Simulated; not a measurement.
**Al₂S (triplet): PBE, BLYP, r2SCAN, B97M-V, PBE0, B3LYP over vertical spin and charge gaps, def2-QZVPP**

How well do these functionals follow the top wave-function level for Al₂S (triplet) over vertical spin and charge gaps?

Program: an electronic-structure code, Gaussian basis. Level of theory: def2-QZVPP, all electrons in the functionals. These are calculated values, not measurements.

Plan: PBE, BLYP, r2SCAN, B97M-V, PBE0, B3LYP, at charge 0, triplet; charge 0, singlet; charge 0, quintet; charge 1, doublet; charge 1, quartet.

7 further runs of the same task are left out: 1 that didn't finish, 6 set aside as unsound or not needed.

## 1. The geometry

The geometry is a PBE0/def2-TZVP stationary point (not a proven minimum).

3 atoms, charge 0, spin multiplicity 3.

Atoms are counted from 1 here; the program's logs count them from 0.

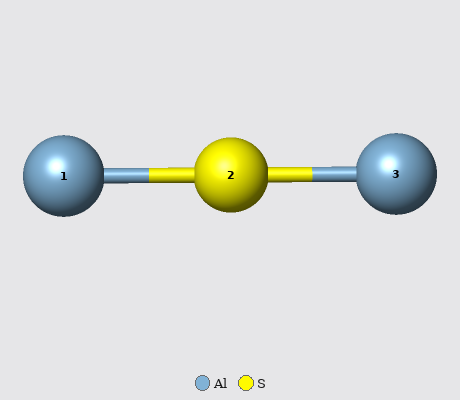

The structure; aluminium light blue, sulfur yellow; atoms are numbered from 1 in the order of the file.

No dispersion term is added; B97M-V holds VV10 nonlocal correlation. B3LYP takes the VWN-RPA correlation.

The geometry shown and the zero of energy belong to the point charge 0, triplet. The yardstick, UCCSD(T), and other wave-function levels (R restricted, U unrestricted, valence and pair active spaces) come from earlier runs.

## 2. PBE, charge 0, triplet

The input, in.yaml:

```yaml
crystal:
  periodic: [false, false, false]
  atoms:
    - {symbol: Al, position_ang: [0.000000, 0.000000, 2.184700]}
    - {symbol: S, position_ang: [0.000000, 0.000000, -0.009600]}
    - {symbol: Al, position_ang: [0.000000, 0.000000, -2.175100]}
basis:
  gaussian: {orbitals: "def2-QZVPP.json"}
magnetization: {spin_polarized: true, initial_magnetization: 2}
hamiltonian: {xc: {name: PBE}}
output: {orbitals: {seedname: orbitals}}
```

The run is started by

```console
dft run in.yaml --threads 1 --pin off --events-out ev --progress --plain --max-ram 2393MiB
```

Standard output (excerpt; [...] marks lines left out):

```text
Functional definition: PBE
  name "PBE"
  cite "Perdew, Burke & Ernzerhof, Phys. Rev. Lett. 77, 3865 (1996) doi:10.1103/PhysRevLett.77.3865"
  parent pbe
[...]
1016 factors; their error is unknown
[...]
mean field -24017.60962076 eV, -882.6308738425 hartree, gradient 4.5e-6 eV, S^2 2.010089; 10 other end points of the search recorded, 0 dependent functions left out
reference -24017.60966572 eV, -882.6308754947 hartree; 22, 20 occupied and 188, 190 virtual orbitals, 1016 factors
Total energy: -24017.60966572 eV, -882.6308754947 hartree
```

It took 54 s on 1 thread of Arm Neoverse V2, shared host; peak memory 0.59 GiB.

From the report: ⟨S²⟩ of the determinant 2.010 (pure triplet: 2.00).

## 3. PBE, charge 0, singlet

Edit in.yaml of step 2 so:

```diff
@@ -8,3 +8,2 @@
   gaussian: {orbitals: "def2-QZVPP.json"}
-magnetization: {spin_polarized: true, initial_magnetization: 2}
 hamiltonian: {xc: {name: PBE}}
```

Launched as before.

Standard output (excerpt; [...] marks lines left out):

```text
Functional definition: PBE
  name "PBE"
  cite "Perdew, Burke & Ernzerhof, Phys. Rev. Lett. 77, 3865 (1996) doi:10.1103/PhysRevLett.77.3865"
  parent pbe
[...]
1016 factors; their error is unknown
[...]
mean field -24019.74193443 eV, -882.7092349244 hartree, gradient 4.9e-5 eV, S^2 0.000000; 0 other end points of the search recorded, 0 dependent functions left out
reference -24019.74197375 eV, -882.7092363695 hartree; 21, 21 occupied and 189, 189 virtual orbitals, 1016 factors
Total energy: -24019.74197375 eV, -882.7092363695 hartree
```

It took 4.1 s on 1 thread of Arm Neoverse V2, shared host; peak memory 0.25 GiB.

From charge 0, triplet: -205.7 kJ/mol.

## 4. PBE, charge 0, quintet

Edit in.yaml of step 3 so:

```diff
@@ -8,2 +8,3 @@
   gaussian: {orbitals: "def2-QZVPP.json"}
+magnetization: {spin_polarized: true, initial_magnetization: 4}
 hamiltonian: {xc: {name: PBE}}
```

Same command.

Standard output (excerpt; [...] marks lines left out):

```text
Functional definition: PBE
  name "PBE"
  cite "Perdew, Burke & Ernzerhof, Phys. Rev. Lett. 77, 3865 (1996) doi:10.1103/PhysRevLett.77.3865"
  parent pbe
[...]
1016 factors; their error is unknown
[...]
mean field -24014.83388306 eV, -882.5288673634 hartree, gradient 1.3e-5 eV, S^2 6.023556; 9 other end points of the search recorded, 0 dependent functions left out
reference -24014.83393047 eV, -882.5288691055 hartree; 23, 19 occupied and 187, 191 virtual orbitals, 1016 factors
Total energy: -24014.83393047 eV, -882.5288691055 hartree
```

It took 50 s on 1 thread of Arm Neoverse V2, shared host; peak memory 0.6 GiB.

From the report: ⟨S²⟩ of the determinant 6.024 (pure quintet: 6.00).

From charge 0, triplet: +267.8 kJ/mol.

## 5. PBE, charge 1, doublet

Edit in.yaml of step 4 so:

```diff
@@ -8,3 +8,4 @@
   gaussian: {orbitals: "def2-QZVPP.json"}
-magnetization: {spin_polarized: true, initial_magnetization: 4}
+total_charge: 1
+magnetization: {spin_polarized: true, initial_magnetization: 1}
 hamiltonian: {xc: {name: PBE}}
```

The command is unchanged.

Standard output (excerpt; [...] marks lines left out):

```text
Functional definition: PBE
  name "PBE"
  cite "Perdew, Burke & Ernzerhof, Phys. Rev. Lett. 77, 3865 (1996) doi:10.1103/PhysRevLett.77.3865"
  parent pbe
[...]
1016 factors; their error is unknown
[...]
mean field -24012.19854093 eV, -882.4320203265 hartree, gradient 2.7e-5 eV, S^2 0.757285; 3 other end points of the search recorded, 0 dependent functions left out
reference -24012.19858382 eV, -882.4320219026 hartree; 21, 20 occupied and 189, 190 virtual orbitals, 1016 factors
Total energy: -24012.19858382 eV, -882.4320219026 hartree
```

It took 23 s on 1 thread of Arm Neoverse V2, shared host; peak memory 0.51 GiB.

From the report: ⟨S²⟩ of the determinant 0.757 (pure doublet: 0.75).

From charge 0, triplet: +522.1 kJ/mol.

## 6. PBE, charge 1, quartet

Edit in.yaml of step 5 so:

```diff
@@ -9,3 +9,3 @@
 total_charge: 1
-magnetization: {spin_polarized: true, initial_magnetization: 1}
+magnetization: {spin_polarized: true, initial_magnetization: 3}
 hamiltonian: {xc: {name: PBE}}
```

The command is unchanged.

Standard output (excerpt; [...] marks lines left out):

```text
Functional definition: PBE
  name "PBE"
  cite "Perdew, Burke & Ernzerhof, Phys. Rev. Lett. 77, 3865 (1996) doi:10.1103/PhysRevLett.77.3865"
  parent pbe
[...]
1016 factors; their error is unknown
[...]
mean field -24008.95829456 eV, -882.3129434687 hartree, gradient 1.2e-5 eV, S^2 3.764099; 10 other end points of the search recorded, 0 dependent functions left out
reference -24008.95834978 eV, -882.3129454980 hartree; 22, 19 occupied and 188, 191 virtual orbitals, 1016 factors
Total energy: -24008.95834978 eV, -882.3129454980 hartree
```

Wall time 56 s (1 thread of Arm Neoverse V2, shared host); peak memory 0.61 GiB.

From the report: ⟨S²⟩ of the determinant 3.764 (pure quartet: 3.75).

From charge 0, triplet: +834.7 kJ/mol.

## 7. BLYP, charge 0, triplet

Edit in.yaml of step 6 so:

```diff
@@ -8,5 +8,3 @@
   gaussian: {orbitals: "def2-QZVPP.json"}
-total_charge: 1
-magnetization: {spin_polarized: true, initial_magnetization: 3}
-hamiltonian: {xc: {name: PBE}}
-output: {orbitals: {seedname: orbitals}}
+magnetization: {spin_polarized: true, initial_magnetization: 2}
+hamiltonian: {xc: {name: BLYP}}
```

Launched as before.

Standard output (excerpt; [...] marks lines left out):

```text
Functional definition: BLYP
  name "BLYP"
  cite "Becke, Phys. Rev. A 38, 3098 (1988) doi:10.1103/PhysRevA.38.3098"
  cite "Lee, Yang & Parr, Phys. Rev. B 37, 785 (1988) doi:10.1103/PhysRevB.37.785"
[...]
1016 factors; their error is unknown
[...]
mean field -24029.97991866 eV, -883.0854739053 hartree, gradient 1.4e-5 eV, S^2 2.006407; 10 other end points of the search recorded, 0 dependent functions left out
reference -24029.98019715 eV, -883.0854841398 hartree; 22, 20 occupied and 188, 190 virtual orbitals, 1016 factors
Total energy: -24029.98019715 eV, -883.0854841398 hartree
```

Wall time 56 s (1 thread of Arm Neoverse V2, shared host); peak memory 0.59 GiB.

From the report: ⟨S²⟩ of the determinant 2.006 (pure triplet: 2.00).

## 8. BLYP, charge 0, singlet

Edit in.yaml of step 7 so:

```diff
@@ -8,3 +8,2 @@
   gaussian: {orbitals: "def2-QZVPP.json"}
-magnetization: {spin_polarized: true, initial_magnetization: 2}
 hamiltonian: {xc: {name: BLYP}}
```

Launched as before.

Standard output (excerpt; [...] marks lines left out):

```text
Functional definition: BLYP
  name "BLYP"
  cite "Becke, Phys. Rev. A 38, 3098 (1988) doi:10.1103/PhysRevA.38.3098"
  cite "Lee, Yang & Parr, Phys. Rev. B 37, 785 (1988) doi:10.1103/PhysRevB.37.785"
[...]
1016 factors; their error is unknown
[...]
mean field -24032.25824609 eV, -883.1692008941 hartree, gradient 2.8e-5 eV, S^2 0.000000; 0 other end points of the search recorded, 0 dependent functions left out
reference -24032.25852632 eV, -883.1692111922 hartree; 21, 21 occupied and 189, 189 virtual orbitals, 1016 factors
Total energy: -24032.25852632 eV, -883.1692111922 hartree
```

Wall time 5.5 s (1 thread of Arm Neoverse V2, shared host); peak memory 0.25 GiB.

From charge 0, triplet: -219.8 kJ/mol.

## 9. BLYP, charge 0, quintet

Edit in.yaml of step 8 so:

```diff
@@ -8,2 +8,3 @@
   gaussian: {orbitals: "def2-QZVPP.json"}
+magnetization: {spin_polarized: true, initial_magnetization: 4}
 hamiltonian: {xc: {name: BLYP}}
```

The command is unchanged.

Standard output (excerpt; [...] marks lines left out):

```text
Functional definition: BLYP
  name "BLYP"
  cite "Becke, Phys. Rev. A 38, 3098 (1988) doi:10.1103/PhysRevA.38.3098"
  cite "Lee, Yang & Parr, Phys. Rev. B 37, 785 (1988) doi:10.1103/PhysRevB.37.785"
[...]
1016 factors; their error is unknown
[...]
mean field -24026.85088621 eV, -882.9704840839 hartree, gradient 2.5e-5 eV, S^2 6.014518; 11 other end points of the search recorded, 0 dependent functions left out
reference -24026.85115975 eV, -882.9704941363 hartree; 23, 19 occupied and 187, 191 virtual orbitals, 1016 factors
Total energy: -24026.85115975 eV, -882.9704941363 hartree
```

Wall time 61 s (1 thread of Arm Neoverse V2, shared host); peak memory 0.62 GiB.

From the report: ⟨S²⟩ of the determinant 6.015 (pure quintet: 6.00).

From charge 0, triplet: +301.9 kJ/mol.

## 10. BLYP, charge 1, doublet

Edit in.yaml of step 9 so:

```diff
@@ -8,3 +8,4 @@
   gaussian: {orbitals: "def2-QZVPP.json"}
-magnetization: {spin_polarized: true, initial_magnetization: 4}
+total_charge: 1
+magnetization: {spin_polarized: true, initial_magnetization: 1}
 hamiltonian: {xc: {name: BLYP}}
```

Same command.

Standard output (excerpt; [...] marks lines left out):

```text
Functional definition: BLYP
  name "BLYP"
  cite "Becke, Phys. Rev. A 38, 3098 (1988) doi:10.1103/PhysRevA.38.3098"
  cite "Lee, Yang & Parr, Phys. Rev. B 37, 785 (1988) doi:10.1103/PhysRevB.37.785"
[...]
1016 factors; their error is unknown
[...]
mean field -24024.83207546 eV, -882.8962941569 hartree, gradient 1.0e-5 eV, S^2 0.754727; 3 other end points of the search recorded, 0 dependent functions left out
reference -24024.83237382 eV, -882.8963051215 hartree; 21, 20 occupied and 189, 190 virtual orbitals, 1016 factors
Total energy: -24024.83237382 eV, -882.8963051215 hartree
```

It took 26 s on 1 thread of Arm Neoverse V2, shared host; peak memory 0.51 GiB.

From the report: ⟨S²⟩ of the determinant 0.755 (pure doublet: 0.75).

From charge 0, triplet: +496.7 kJ/mol.

## 11. BLYP, charge 1, quartet

Edit in.yaml of step 10 so:

```diff
@@ -9,3 +9,3 @@
 total_charge: 1
-magnetization: {spin_polarized: true, initial_magnetization: 1}
+magnetization: {spin_polarized: true, initial_magnetization: 3}
 hamiltonian: {xc: {name: BLYP}}
```

The command is unchanged.

Standard output (excerpt; [...] marks lines left out):

```text
Functional definition: BLYP
  name "BLYP"
  cite "Becke, Phys. Rev. A 38, 3098 (1988) doi:10.1103/PhysRevA.38.3098"
  cite "Lee, Yang & Parr, Phys. Rev. B 37, 785 (1988) doi:10.1103/PhysRevB.37.785"
[...]
1016 factors; their error is unknown
[...]
mean field -24021.30613991 eV, -882.7667184156 hartree, gradient 5.4e-6 eV, S^2 3.758908; 11 other end points of the search recorded, 0 dependent functions left out
reference -24021.30645415 eV, -882.7667299635 hartree; 22, 19 occupied and 188, 191 virtual orbitals, 1016 factors
Total energy: -24021.30645415 eV, -882.7667299635 hartree
```

Wall time 73 s (1 thread of Arm Neoverse V2, shared host); peak memory 0.62 GiB.

From the report: ⟨S²⟩ of the determinant 3.759 (pure quartet: 3.75).

From charge 0, triplet: +836.9 kJ/mol.

## 12. r2SCAN, charge 0, triplet

Edit in.yaml of step 11 so:

```diff
@@ -8,4 +8,3 @@
   gaussian: {orbitals: "def2-QZVPP.json"}
-total_charge: 1
-magnetization: {spin_polarized: true, initial_magnetization: 3}
-hamiltonian: {xc: {name: BLYP}}
+magnetization: {spin_polarized: true, initial_magnetization: 2}
+hamiltonian: {xc: {name: r2SCAN}}
```

Same command.

Standard output (excerpt; [...] marks lines left out):

```text
Functional definition: r2SCAN
  name "r2SCAN"
  cite "Furness, Kaplan, Ning, Perdew & Sun, J. Phys. Chem. Lett. 11, 8208 (2020) doi:10.1021/acs.jpclett.0c02405"
  cite "Furness, Kaplan, Ning, Perdew & Sun, J. Phys. Chem. Lett. 11, 9248 (2020) doi:10.1021/acs.jpclett.0c03077"
  parent r2scan
[...]
1016 factors; their error is unknown
[...]
mean field -24027.10947634 eV, -882.9799870957 hartree, gradient 7.9e-6 eV, S^2 2.018388; 6 other end points of the search recorded, 0 dependent functions left out
reference -24027.10950233 eV, -882.9799880510 hartree; 22, 20 occupied and 188, 190 virtual orbitals, 1016 factors
Total energy: -24027.10950233 eV, -882.9799880510 hartree
```

It took 8.1 min on 1 thread of Arm Neoverse V2, shared host; peak memory 0.68 GiB.

From the report: ⟨S²⟩ of the determinant 2.018 (pure triplet: 2.00).

## 13. r2SCAN, charge 0, singlet

Edit in.yaml of step 12 so:

```diff
@@ -8,3 +8,2 @@
   gaussian: {orbitals: "def2-QZVPP.json"}
-magnetization: {spin_polarized: true, initial_magnetization: 2}
 hamiltonian: {xc: {name: r2SCAN}}
```

The command is unchanged.

Standard output (excerpt; [...] marks lines left out):

```text
Functional definition: r2SCAN
  name "r2SCAN"
  cite "Furness, Kaplan, Ning, Perdew & Sun, J. Phys. Chem. Lett. 11, 8208 (2020) doi:10.1021/acs.jpclett.0c02405"
  cite "Furness, Kaplan, Ning, Perdew & Sun, J. Phys. Chem. Lett. 11, 9248 (2020) doi:10.1021/acs.jpclett.0c03077"
  parent r2scan
[...]
1016 factors; their error is unknown
[...]
mean field -24029.20074223 eV, -883.0568396997 hartree, gradient 2.3e-5 eV, S^2 0.000000; 0 other end points of the search recorded, 0 dependent functions left out
reference -24029.20075475 eV, -883.0568401597 hartree; 21, 21 occupied and 189, 189 virtual orbitals, 1016 factors
Total energy: -24029.20075475 eV, -883.0568401597 hartree
```

Run time: 10 s. Hardware: 1 thread of Arm Neoverse V2, shared host; peak memory 0.27 GiB.

From charge 0, triplet: -201.8 kJ/mol.

## 14. r2SCAN, charge 0, quintet

Edit in.yaml of step 13 so:

```diff
@@ -8,2 +8,3 @@
   gaussian: {orbitals: "def2-QZVPP.json"}
+magnetization: {spin_polarized: true, initial_magnetization: 4}
 hamiltonian: {xc: {name: r2SCAN}}
```

Launched as before.

Standard output (excerpt; [...] marks lines left out):

```text
Functional definition: r2SCAN
  name "r2SCAN"
  cite "Furness, Kaplan, Ning, Perdew & Sun, J. Phys. Chem. Lett. 11, 8208 (2020) doi:10.1021/acs.jpclett.0c02405"
  cite "Furness, Kaplan, Ning, Perdew & Sun, J. Phys. Chem. Lett. 11, 9248 (2020) doi:10.1021/acs.jpclett.0c03077"
  parent r2scan
[...]
1016 factors; their error is unknown
[...]
mean field -24024.81085504 eV, -882.8955143210 hartree, gradient 5.2e-5 eV, S^2 6.042775; 7 other end points of the search recorded, 0 dependent functions left out
reference -24024.81088223 eV, -882.8955153201 hartree; 23, 19 occupied and 187, 191 virtual orbitals, 1016 factors
Total energy: -24024.81088223 eV, -882.8955153201 hartree
```

Run time: 92 s. Hardware: 1 thread of Arm Neoverse V2, shared host; peak memory 0.64 GiB.

From the report: ⟨S²⟩ of the determinant 6.043 (pure quintet: 6.00).

From charge 0, triplet: +221.8 kJ/mol.

## 15. r2SCAN, charge 1, doublet

Edit in.yaml of step 14 so:

```diff
@@ -8,3 +8,4 @@
   gaussian: {orbitals: "def2-QZVPP.json"}
-magnetization: {spin_polarized: true, initial_magnetization: 4}
+total_charge: 1
+magnetization: {spin_polarized: true, initial_magnetization: 1}
 hamiltonian: {xc: {name: r2SCAN}}
```

The command is unchanged.

Standard output (excerpt; [...] marks lines left out):

```text
Functional definition: r2SCAN
  name "r2SCAN"
  cite "Furness, Kaplan, Ning, Perdew & Sun, J. Phys. Chem. Lett. 11, 8208 (2020) doi:10.1021/acs.jpclett.0c02405"
  cite "Furness, Kaplan, Ning, Perdew & Sun, J. Phys. Chem. Lett. 11, 9248 (2020) doi:10.1021/acs.jpclett.0c03077"
  parent r2scan
[...]
1016 factors; their error is unknown
[...]
mean field -24021.63527826 eV, -882.7788140269 hartree, gradient 4.2e-5 eV, S^2 0.768079; 0 other end points of the search recorded, 0 dependent functions left out
reference -24021.63529627 eV, -882.7788146886 hartree; 21, 20 occupied and 189, 190 virtual orbitals, 1016 factors
Total energy: -24021.63529627 eV, -882.7788146886 hartree
```

Wall time 23 s (1 thread of Arm Neoverse V2, shared host); peak memory 0.34 GiB.

From the report: ⟨S²⟩ of the determinant 0.768 (pure doublet: 0.75).

From charge 0, triplet: +528.2 kJ/mol.

## 16. r2SCAN, charge 1, quartet

Edit in.yaml of step 15 so:

```diff
@@ -9,3 +9,3 @@
 total_charge: 1
-magnetization: {spin_polarized: true, initial_magnetization: 1}
+magnetization: {spin_polarized: true, initial_magnetization: 3}
 hamiltonian: {xc: {name: r2SCAN}}
```

The command is unchanged.

Standard output (excerpt; [...] marks lines left out):

```text
Functional definition: r2SCAN
  name "r2SCAN"
  cite "Furness, Kaplan, Ning, Perdew & Sun, J. Phys. Chem. Lett. 11, 8208 (2020) doi:10.1021/acs.jpclett.0c02405"
  cite "Furness, Kaplan, Ning, Perdew & Sun, J. Phys. Chem. Lett. 11, 9248 (2020) doi:10.1021/acs.jpclett.0c03077"
  parent r2scan
[...]
1016 factors; their error is unknown
[...]
mean field -24018.87729613 eV, -882.6774600531 hartree, gradient 5.1e-5 eV, S^2 3.775212; 8 other end points of the search recorded, 0 dependent functions left out
reference -24018.87731855 eV, -882.6774608768 hartree; 22, 19 occupied and 188, 191 virtual orbitals, 1016 factors
Total energy: -24018.87731855 eV, -882.6774608768 hartree
```

Run time: 2 min. Hardware: 1 thread of Arm Neoverse V2, shared host; peak memory 0.64 GiB.

From the report: ⟨S²⟩ of the determinant 3.775 (pure quartet: 3.75).

From charge 0, triplet: +794.3 kJ/mol.

## 17. B97M-V, charge 0, triplet

Edit in.yaml of step 16 so:

```diff
@@ -8,4 +8,3 @@
   gaussian: {orbitals: "def2-QZVPP.json"}
-total_charge: 1
-magnetization: {spin_polarized: true, initial_magnetization: 3}
-hamiltonian: {xc: {name: r2SCAN}}
+magnetization: {spin_polarized: true, initial_magnetization: 2}
+hamiltonian: {xc: {name: B97M-V}}
```

Launched as before.

Standard output (excerpt; [...] marks lines left out):

```text
Functional definition: B97M-V
  name "B97M-V"
  cite "Mardirossian & Head-Gordon, J. Chem. Phys. 142, 074111 (2015) doi:10.1063/1.4907719"
  cite "Becke, J. Chem. Phys. 107, 8554 (1997) doi:10.1063/1.475007"
  cite "Vydrov & Van Voorhis, J. Chem. Phys. 133, 244103 (2010) doi:10.1063/1.3521275"
  # Of w^i u^j: cxij and so on, Table III.
[...]
  gx(w, u) = cx00 + cx01*u + cx02*u^2 + (cx10 + cx11*u)*w
[...]
  gos(w, u) = cos00 + cos01*u + cos03*u^3 + cos10*w + cos32*w^3*u^2
[...]
      + integral(e_c_pw_mod_opposite_spin*gos(b97_w_opposite, b97_u_opposite)) + vv10(b, c)
1016 factors; their error is unknown
[...]
mean field -24023.24044336 eV, -882.8378027564 hartree, gradient 4.8e-6 eV, S^2 2.010547; 6 other end points of the search recorded, 0 dependent functions left out
reference -24023.24050763 eV, -882.8378051183 hartree; 22, 20 occupied and 188, 190 virtual orbitals, 1016 factors
Total energy: -24023.24050763 eV, -882.8378051183 hartree
```

It took 3.7 min on 1 thread of Arm Neoverse V2, shared host; peak memory 0.78 GiB.

From the report: ⟨S²⟩ of the determinant 2.011 (pure triplet: 2.00).

## 18. B97M-V, charge 0, singlet

Edit in.yaml of step 17 so:

```diff
@@ -8,3 +8,2 @@
   gaussian: {orbitals: "def2-QZVPP.json"}
-magnetization: {spin_polarized: true, initial_magnetization: 2}
 hamiltonian: {xc: {name: B97M-V}}
```

The command is unchanged.

Standard output (excerpt; [...] marks lines left out):

```text
Functional definition: B97M-V
  name "B97M-V"
  cite "Mardirossian & Head-Gordon, J. Chem. Phys. 142, 074111 (2015) doi:10.1063/1.4907719"
  cite "Becke, J. Chem. Phys. 107, 8554 (1997) doi:10.1063/1.475007"
  cite "Vydrov & Van Voorhis, J. Chem. Phys. 133, 244103 (2010) doi:10.1063/1.3521275"
  # Of w^i u^j: cxij and so on, Table III.
[...]
  gx(w, u) = cx00 + cx01*u + cx02*u^2 + (cx10 + cx11*u)*w
[...]
  gos(w, u) = cos00 + cos01*u + cos03*u^3 + cos10*w + cos32*w^3*u^2
[...]
      + integral(e_c_pw_mod_opposite_spin*gos(b97_w_opposite, b97_u_opposite)) + vv10(b, c)
1016 factors; their error is unknown
[...]
mean field -24025.63297631 eV, -882.9257267203 hartree, gradient 2.5e-5 eV, S^2 0.000000; 0 other end points of the search recorded, 0 dependent functions left out
reference -24025.63303416 eV, -882.9257288465 hartree; 21, 21 occupied and 189, 189 virtual orbitals, 1016 factors
Total energy: -24025.63303416 eV, -882.9257288465 hartree
```

Wall time 16 s (1 thread of Arm Neoverse V2, shared host); peak memory 0.3 GiB.

From charge 0, triplet: -230.8 kJ/mol.

## 19. B97M-V, charge 0, quintet

Edit in.yaml of step 18 so:

```diff
@@ -8,2 +8,3 @@
   gaussian: {orbitals: "def2-QZVPP.json"}
+magnetization: {spin_polarized: true, initial_magnetization: 4}
 hamiltonian: {xc: {name: B97M-V}}
```

Launched as before.

Standard output (excerpt; [...] marks lines left out):

```text
Functional definition: B97M-V
  name "B97M-V"
  cite "Mardirossian & Head-Gordon, J. Chem. Phys. 142, 074111 (2015) doi:10.1063/1.4907719"
  cite "Becke, J. Chem. Phys. 107, 8554 (1997) doi:10.1063/1.475007"
  cite "Vydrov & Van Voorhis, J. Chem. Phys. 133, 244103 (2010) doi:10.1063/1.3521275"
  # Of w^i u^j: cxij and so on, Table III.
[...]
  gx(w, u) = cx00 + cx01*u + cx02*u^2 + (cx10 + cx11*u)*w
[...]
  gos(w, u) = cos00 + cos01*u + cos03*u^3 + cos10*w + cos32*w^3*u^2
[...]
      + integral(e_c_pw_mod_opposite_spin*gos(b97_w_opposite, b97_u_opposite)) + vv10(b, c)
1016 factors; their error is unknown
[...]
mean field -24020.37163707 eV, -882.7323760695 hartree, gradient 1.3e-6 eV, S^2 6.016206; 9 other end points of the search recorded, 0 dependent functions left out
reference -24020.37170253 eV, -882.7323784754 hartree; 23, 19 occupied and 187, 191 virtual orbitals, 1016 factors
Total energy: -24020.37170253 eV, -882.7323784754 hartree
```

It took 3.6 min on 1 thread of Arm Neoverse V2, shared host; peak memory 0.82 GiB.

From the report: ⟨S²⟩ of the determinant 6.016 (pure quintet: 6.00).

From charge 0, triplet: +276.8 kJ/mol.

(Part 1 of 2 ends here.)
